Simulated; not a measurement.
# Si3N4 (P6_3/m): Mg_Si, q = 0, part 2 of 2

One charge state (0) of a substitutional impurity in Si3N4 (P6_3/m), run in a cell of 126 host atoms with 1 Si taken out and 1 Mg put in.

Plane-wave PAW DFT, PBEsol; relaxation and single points of a defect supercell.

So far: The starting structure; Relaxing the atoms, PBEsol.

## 2. Relaxing the atoms, PBEsol (continued)

Level of this step: plane-wave PAW DFT, PBEsol; relaxation of all atoms of a defect supercell; PAW set soft_1.

Relaxation path:

| step | energy less that of the first step (eV) | largest force component (eV/Å) |
| --- | --- | --- |
| 1 | 0.0000 | 5.2650 |
| 2 | -4.0907 | 2.8385 |
| 3 | -6.2833 | 0.6165 |
| 4 | -6.3207 | 0.4710 |
| 5 | -6.4150 | 0.0675 |
| 6 | -6.4162 | 0.0965 |
| 7 | -6.4174 | 0.0294 |
| 8 | -6.4177 | 0.0038 |

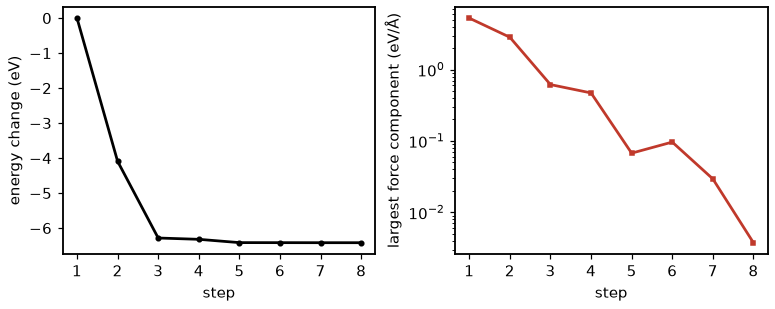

Energy and largest force along the relaxation.

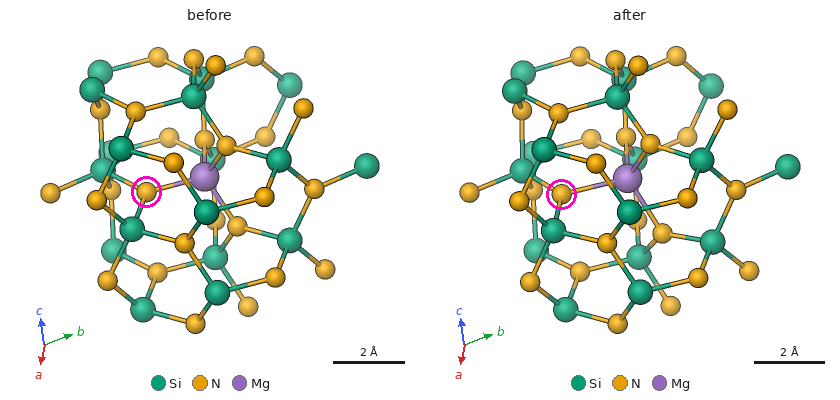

Before and after: the atoms that start within 5 Å of the centre. N62, which moves most, is ringed if it is among them.

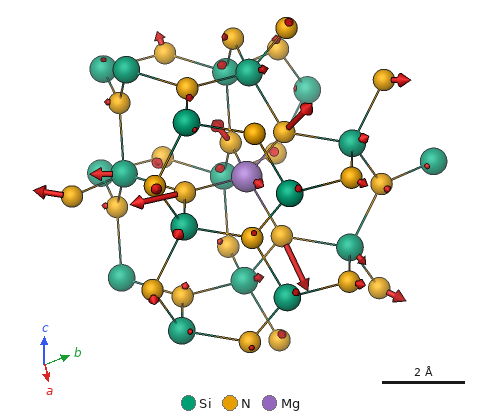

Displacements in the relaxation from the typed sites near the centre, exaggerated; the longest in the cell stands for 0.22 Å.

The atoms that moved most (Å, from the sites as typed, ahead of the random displacement):

| atom | dx | dy | dz | length |
| --- | --- | --- | --- | --- |
| N62 | 0.169 | -0.139 | 0.002 | 0.218 |
| N71 | 0.046 | 0.124 | -0.170 | 0.215 |
| N113 | 0.047 | 0.123 | 0.168 | 0.214 |
| N67 | -0.118 | -0.115 | 0.000 | 0.165 |
| N76 | 0.016 | -0.130 | 0.000 | 0.131 |
| Si52 | 0.046 | -0.086 | 0.001 | 0.097 |
| N35 | 0.002 | 0.088 | -0.022 | 0.091 |
| N119 | 0.002 | 0.087 | 0.021 | 0.090 |

The largest force component ends at 0.0038 eV/Å, within the tolerance of 0.02 eV/Å. The energy fell by 6.42 eV, counted from the randomly displaced start.

Neighbours of Mg44 at the end:

| atom | distance (Å) |
| --- | --- |
| N71 | 1.921 |
| N113 | 1.922 |
| N67 | 1.951 |
| N62 | 1.964 |
| Si2 | 2.910 |
| Si86 | 2.912 |
| N83 | 3.037 |
| Si56 | 3.050 |
| Si47 | 3.070 |
| Si89 | 3.072 |

## 3. Levels and charges at this geometry

The relaxed structure is kept and the sampling changed to a 2×2×2 shifted mesh. This run also reports how far each state near the gap is spread, and the spin density at the nuclei.

The sampling is now a 2×2×2 shifted mesh.

Input file q0_M2.point/input.yaml:

```yaml
crystal:
  checkpoint: "../q0_M2.relax.run"
  host: checkpoint
basis:
  ecutwfc: 420
  xc_grid: 2
hamiltonian:
  xc: pbesol
  pseudopotentials: { kind: paw, paw: { folder: soft_1 }, xc_functional: pbe }
kpoints:
  mp_grid: { grid: [2, 2, 2], shift: [0.5, 0.5, 0.5] }
magnetization:
  spin_polarized: true
  initial_magnetization: 2
  spin_locking: { lock_magnetization: hard }
scf:
  occupations: { method: fermi_dirac, width: 0.01 }
  max_iter: 100
output:
  forces: true
  eigenvalues: true
  charged_corrections:
    epsilon: [4.29, 4.29, 4.37]
    static_epsilon: [8.29, 8.29, 8.25]
    defect_position: [0.352834, 0.473222, 0.583333]
  eigenstates: { localisation: true }
  populations: true
  efg: {}
  band_densities: [{ bands: [v1, v1] }, { bands: [c1, c1] }]
  write_density: true
  write_potential: true
  volumetric_format: npy
checkpoint:
  read: "../q0_M2.relax.run"
  write: "../q0_M2.point.run"
  compress: false
  write_wavefunctions: false
  write_every: 100000
```

Started as:

```
> dft run input.yaml --threads 4 --pin off --max-ram 15073MiB --backend cpu --events-out ev --progress --plain --runs-dir out
```

Numbers of over 12 decimals in the logs are rounded to 6 here.

The program printed:

```text
[...]
crystal.checkpoint: the structure is that of <dir>, a `relax` run, at its step 8: its result, under pbesol at a charge of 0 e; 126 atoms read, 0 with a starting moment; crystal.structure_sha256 for this input is
[...]
Crystal: 126 atoms, lattice volume = 1318.628 Å³
Basis set: ecut = 420 eV, 25805 PW (Γ), exchange–correlation on 180×180×120 points (8 copies of the dense FFT grid, shifted against one another)
Bands: 418, of which v1, the nominal top of the filled ones, is band 291 counted from 1 (290 counted from 0)
Symmetry: 1 space group operations
[...]
k-points: 4 of 8 (time reversal used)
[...]
Stability of the state it starts from, as read at its close in the collinear treatment: not read negative (Ritz values of 1 − χ₀K, real part plus size of imaginary part, from 1.1 to 1.4, by its mixing steps under no symmetry); [...]
Starting moments: Σ|m| = 2 μB on 126 of 126 sites; this step starts from the density that it was given
[...]
iter 1 solved again at ethr=1.21e-5 eV; its pass at ethr=3.10e-3 eV (dr2=7.03e-2 eV) is discarded
[...]
SCF iter  11: F=-62249.889372 eV  HF=-62249.889372 eV  |F-HF|=2.29e-9  |Δ(HF+E_count)|=   3.59e-9  Δρ=2.39e-7 (↑1.88e-7 ↓2.39e-7)  dr2=2.77e-9  dr2_m=7.86e-11  M=2.000 μB ∫|m|=2.153 μB  ethr=4.66e-12  ⟨swp⟩=7.0  Hψ=15556  notcnv=0
SCF 1 converged in 11 iterations: F = -62249.889372 eV  dr2 = 2.77e-9
[...]
SCF converged after 11 iterations
[...]
Magnetization: 2.0000 μB (292.0000 up, 290.0000 down)
Absolute magnetization: 2.1557 μB (∫|ρ↑−ρ↓|, with the PAW one-centre terms)
[...]
Per-site moments (μB) at R_I (Å): [(-7.512041417263732e-5, 0.712517), (-0.000153301, 0.684494), (-5.461438986532118e-5, 0.711115), [... 123 left out ...]
Free energy (F): -62249.889372 eV
[...]
Internal energy: -62249.889341 eV  (E = F + TS)
E sigma→0 (E₀):  -62249.889356 eV
Entropy (-TS):   -0.000031 eV (-0.000 meV/atom)
Fermi energy:    7.995772 (↑ 10.291365, ↓ 7.937881) eV
[...]
--- Forces (eV/Å), atoms counted from 1 ---
  atom   1  Si     0.03274140    -0.02506788    -0.00441941
  atom   2  Si     0.02506894    -0.02775550     0.01378608
  [... 41 atoms left out ...]
  atom  44  Mg     0.00663175    -0.03278445     0.01286220
  [... 4 atoms left out ...]
  atom  49  Si     0.06281741     0.02833369     0.05917434
  [... 6 atoms left out ...]
  atom  56  Si    -0.10677680    -0.06096100     0.00119737
  [... 5 atoms left out ...]
  atom  62  N      0.02176671    -0.02399569    -0.00186737
  [... 4 atoms left out ...]
  atom  67  N     -0.03049339    -0.01941008     0.00056332
  [... 3 atoms left out ...]
  atom  71  N     -0.00967109     0.04217502    -0.00919719
  [... 11 atoms left out ...]
  atom  83  N      0.01050118     0.03256977    -0.00753704
  [... 2 atoms left out ...]
  atom  86  Si     0.03292461    -0.01127235    -0.03785757
  [... 26 atoms left out ...]
  atom 113  N     -0.01995032     0.04229403     0.01361973
  [... 13 atoms left out ...]
  max |Σ_I F_I| component: 2.60e-5 eV/Å
--- PAW observables at the nuclei: V_zz in 10²¹ V/m², potentials from the cell's mean, atoms counted from 1 ---
  [... 2 lines on atoms farther from the defect left out ...]
  atom   2  Si V_zz =    -2.536872   η = 0.5903   by run symmetry: allowed
            electrostatic potential = -1360.265527 V   contact ρ = 12820.543246 e/Å³   contact ρ_s (e/Å³): all electrons -0.077184, valence -0.076007
  [... 82 lines on atoms farther from the defect left out ...]
  atom  44  Mg V_zz =    -0.847617   η = 0.6721   by run symmetry: allowed
[...]
atom  49  Si V_zz =    -2.482830   η = 0.5292   by run symmetry: allowed
[...]
atom  56  Si V_zz =    -1.660790   η = 0.9612   by run symmetry: allowed
[...]
atom  62  N  V_zz =    -5.513558   η = 0.6820   by run symmetry: allowed
[...]
atom  67  N  V_zz =    -2.383188   η = 0.9835   by run symmetry: allowed
[...]
atom  71  N  V_zz =    +2.593968   η = 0.9261   by run symmetry: allowed
[...]
atom  83  N  V_zz =    -4.483863   η = 0.0467   by run symmetry: allowed
[...]
atom  86  Si V_zz =    -2.516661   η = 0.5970   by run symmetry: allowed
[...]
atom 113  N  V_zz =    +2.582241   η = 0.9531   by run symmetry: allowed
[...]
--- Band table (eV; the first three rows and the last of 8) ---
[...]
[... further k-points left out ...]
--- Löwdin populations: 126 sites ---
  site symbol       q [e]    m [muB]
     0     Si      2.6418    -0.0008
     1     Si      2.6719    -0.0057
  [... 41 atoms left out ...]
    43     Mg      8.3947    -0.0037
  [... 4 atoms left out ...]
    48     Si      2.6590    -0.0055
  [... 6 atoms left out ...]
    55     Si      2.6571    -0.0093
  [... 5 atoms left out ...]
    61      N      5.9308     0.4508
  [... 4 atoms left out ...]
    66      N      6.0367     0.1802
  [... 3 atoms left out ...]
    70      N      6.0739     0.1244
  [... 11 atoms left out ...]
    82      N      5.8938     0.0266
  [... 2 atoms left out ...]
    85     Si      2.6716    -0.0058
  [... 26 atoms left out ...]
   112      N      6.0725     0.1275
  [... 13 atoms left out ...]
  spilling = 0.013947 (of n_electrons = 582.000000)
--- Band densities, each state counted as filled ---
  window                                       electrons  max residual (eV)  cut levels
  bands: [v1, v1]                    1.000000 + 1.000000             9.0e-5           0
  bands: [c1, c1]                    1.000000 + 1.000000             9.7e-5           0
```

Elapsed: 11 min, on 4 threads of Arm Neoverse V1, shared host; peak memory 10 GiB.

The column dr2 measures how far the density is from self-consistency, as an energy; F and HF (Harris–Foulkes) agree once it is small.

Under PBEsol at a 2×2×2 shifted mesh the largest force component on this structure is 0.14 eV/Å, so it isn't at rest in these settings.

States next to the filling edge at the first k-point, on the run's own zero (eigenstates.tsv). The participation number counts the atoms that a state is spread over, of 126; bands count from 0.

| spin | band | energy (eV) | occupation | participation | largest share on | share |
| --- | --- | --- | --- | --- | --- | --- |
| down | 284 | 7.574 | 1.00 | 19.6 | N24 | 0.11 |
| down | 285 | 7.619 | 1.00 | 43.3 | N113 | 0.06 |
| down | 286 | 7.653 | 1.00 | 28.6 | N113 | 0.13 |
| down | 287 | 7.703 | 1.00 | 41.9 | N64 | 0.07 |
| down | 288 | 7.800 | 1.00 | 29.0 | N71 | 0.12 |
| down | 289 | 7.839 | 1.00 | 40.7 | N113 | 0.05 |
| down | 290 | 8.018 | 0.00 | 20.1 | N67 | 0.14 |
| down | 291 | 8.070 | 0.00 | 8.1 | N62 | 0.31 |
| down | 292 | 12.617 | 0.00 | 92.3 | Si3 | 0.02 |
| down | 293 | 12.712 | 0.00 | 109.0 | Si53 | 0.02 |
| down | 294 | 12.739 | 0.00 | 95.9 | Si13 | 0.03 |
| up | 286 | 7.555 | 1.00 | 58.6 | N107 | 0.04 |
| up | 287 | 7.625 | 1.00 | 45.5 | N66 | 0.06 |
| up | 288 | 7.660 | 1.00 | 31.8 | N23 | 0.08 |
| up | 289 | 7.725 | 1.00 | 33.7 | N64 | 0.08 |
| up | 290 | 7.797 | 1.00 | 46.0 | N66 | 0.07 |
| up | 291 | 7.875 | 1.00 | 34.3 | N67 | 0.08 |
| up | 292 | 12.611 | 0.00 | 92.2 | Si3 | 0.02 |
| up | 293 | 12.704 | 0.00 | 109.5 | Si53 | 0.02 |
| up | 294 | 12.733 | 0.00 | 95.8 | Si13 | 0.03 |
| up | 295 | 12.886 | 0.00 | 84.2 | Si92 | 0.02 |
| up | 296 | 12.918 | 0.00 | 83.5 | Si4 | 0.03 |

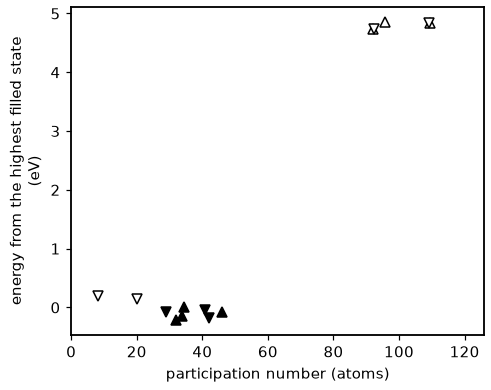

States next to the filling edge at the first k-point: energy against spread. Filled marks are occupied, open marks empty; triangles up and down are the spins.

Under PBEsol at the first k-point of a 2×2×2 shifted mesh, the highest filled state is spin up, spread over 34 of 126 atoms, and the lowest empty one, 0.14 eV above it, is spin down, spread over 20 of 126 atoms.

Löwdin populations of the atoms near the centre, and their excess over far atoms of the same element, which can also hold differences between inequivalent host sites (the log counts sites from 0):

| atom | distance from the centre (Å) | electrons | excess |
| --- | --- | --- | --- |
| Mg44 | 0.05 | 8.395 | - |
| N67 | 1.90 | 6.037 | 0.135 |
| N113 | 1.95 | 6.072 | 0.170 |
| N71 | 1.95 | 6.074 | 0.172 |
| N62 | 1.95 | 5.931 | 0.029 |
| Si86 | 2.91 | 2.672 | 0.029 |
| Si2 | 2.91 | 2.672 | 0.029 |
| Si56 | 3.07 | 2.657 | 0.015 |

The largest moments in the atoms' spheres: N62 0.28, N67 0.11, N104 0.08, N20 0.08, N113 0.08, N71 0.07 μB.

Isotropic hyperfine couplings from the contact spin densities (Fermi contact term with core polarisation, no dipolar part), the largest:

| atom | isotope | distance from the centre (Å) | contact spin density (e/Å³) | A (MHz) |
| --- | --- | --- | --- | --- |
| Si56 | 29Si | 3.07 | -0.149 | 9.8 |
| Si52 | 29Si | 3.10 | -0.139 | 9.1 |
| Si86 | 29Si | 2.91 | -0.0783 | 5.2 |
| Si2 | 29Si | 2.91 | -0.0772 | 5.1 |
| Si49 | 29Si | 3.10 | -0.0675 | 4.4 |
| Si91 | 29Si | 3.10 | -0.0673 | 4.4 |
| N62 | 14N | 1.95 | 0.169 | 4.1 |
| Si89 | 29Si | 3.11 | -0.0498 | 3.3 |
| Si47 | 29Si | 3.11 | -0.0490 | 3.2 |
| Si98 | 29Si | 4.18 | -0.0455 | 3.0 |

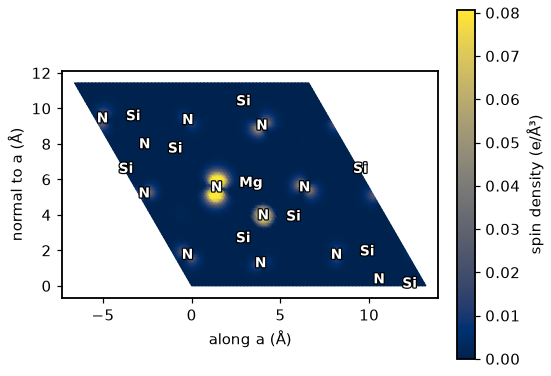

Spin density in the ab plane at fractional z = 0.583, through the centre, with atoms of Si and Mg and N within 0.45 Å of it.

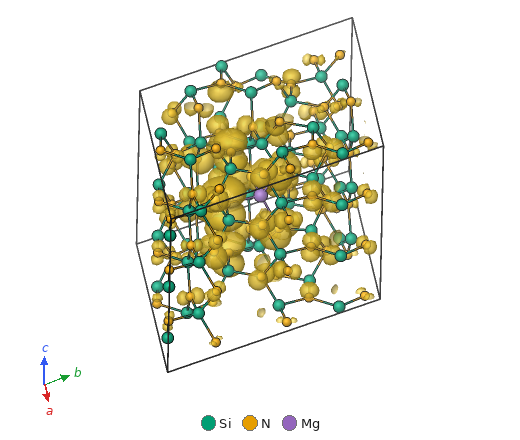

Surface of spin density = 0.0061 e/Å³, which holds about 70 % of the integral of its size.

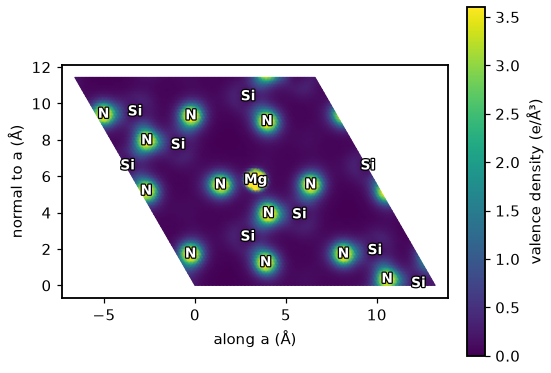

Valence density in the ab plane at fractional z = 0.583, through the centre, with atoms of Si and Mg and N within 0.45 Å of it. It is the smooth field of the valence electrons, not physical close to the nuclei.

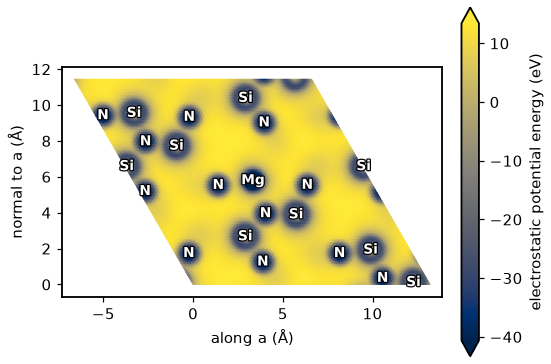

Electrostatic potential energy in the ab plane at fractional z = 0.583, through the centre, with atoms of Si and Mg and N within 0.45 Å of it. With pseudopotentials it is smooth inside the atoms' cores, unlike the true potential.

## 4. What came out

| Quantity | Value |
| --- | --- |
| charge | 0 |
| total moment | 2.00 μB, locked in the input |
| energy gained in the first finished relaxation of this state as set up | 6.42 eV, from the randomly displaced start |
| largest displacement from the ideal sites | 0.22 Å |
| neighbours of Mg44 | N 1.92, N 1.92, N 1.95, N 1.96, Si 2.91, Si 2.91 Å |
| move of Mg44 off its site | 0.05 Å |
| highest filled state at the first k-point | spin up, spread over 34 of 126 atoms |
| lowest empty state at the first k-point | 0.14 eV above it, spin down, spread over 20 of 126 atoms |
| largest moment in an atom's sphere | 0.28 μB on N62 |
| largest contact hyperfine coupling | 9.8 MHz (29Si, Si56) |

At charge 0 the cell relaxes by 6.42 eV from its start (a figure that depends in part on that start) in its first finished relaxation; after the last one (PBEsol) atoms stand up to 0.22 Å from the ideal sites; at the first k-point the highest filled state is spread over 34 of 126 atoms and the lowest empty one lies 0.14 eV above it. place-levels (PBEsol) holds charge 0 at 2 μB (lowest) and 0 μB (0.05 eV over the lowest), and puts (+1/0) at -0.01 eV (with band filling) and (0/−1) at 0.16 eV above the valence top, with a gap of 4.19 eV. The energy fell by 6.418 eV from the randomly displaced start; against the sites as typed, N62 ends farthest off, by 0.22 Å. Keep in mind: the images are only 8.7 Å apart; PBEsol makes the gap too small and tends to spread out bound carriers; force components of up to 0.14 eV/Å remain in a run at the final settings.

[Logs are printed without paths, hosts, clocks, repeated set-up lines and the standing remarks that a program may print on its own settings, such as how far it seeks lower states.]

[Hosts, paths, dates, database ids (printed as entryN), source tags and the programs' standing remarks are cut or masked in the printed files.]

[A defect's name tells the site on which it was built; relaxed atoms can leave that site.]

[For some hosts the program warned that the k-mesh of the response run may be too coarse for force constants and the static dielectric constant; such warnings are not shown here.]
